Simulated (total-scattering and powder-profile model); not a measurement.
# How small crystallites broaden the lines of ZnS

ZnS, hexagonal, space group P6₃mc (No. 186), with a = 3.820 Å and c = 24.960 Å. The lines were simulated for Cu Kα₁ radiation with everything equal but the crystallites: large ones, ones of 20 nm and 12 nm, and ones with a microstrain of 0.2 %. The left panel shows the shape that the simulation gives one line, without its neighbours; the right one shows the widths of all lines.

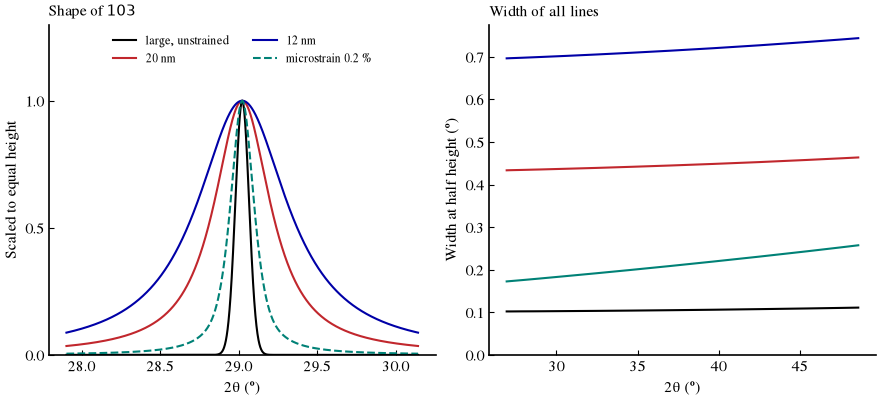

(103) at 29.0° is 0.102° wide for large, unstrained crystallites, which is the instrument's share, and 0.700° for crystallites of 12 nm. Scherrer's formula D = 0.9λ/(β cos θ), with the difference of 0.597° as β, gives 13.7 nm against the 12 nm put in; the two widths don't simply add, since the instrument's part is Gaussian and that of the size Lorentzian. Microstrain, a spread of the lattice constants, broadens lines by 4ε tan θ and so acts most at high angles (0.172° to 0.257° wide over this range at 0.2 %), while the size broadens them by 1/cos θ, nearly evenly at low angles. That difference tells the two apart. This is not the usual form of ZnS, which has the space group F4̄3m.
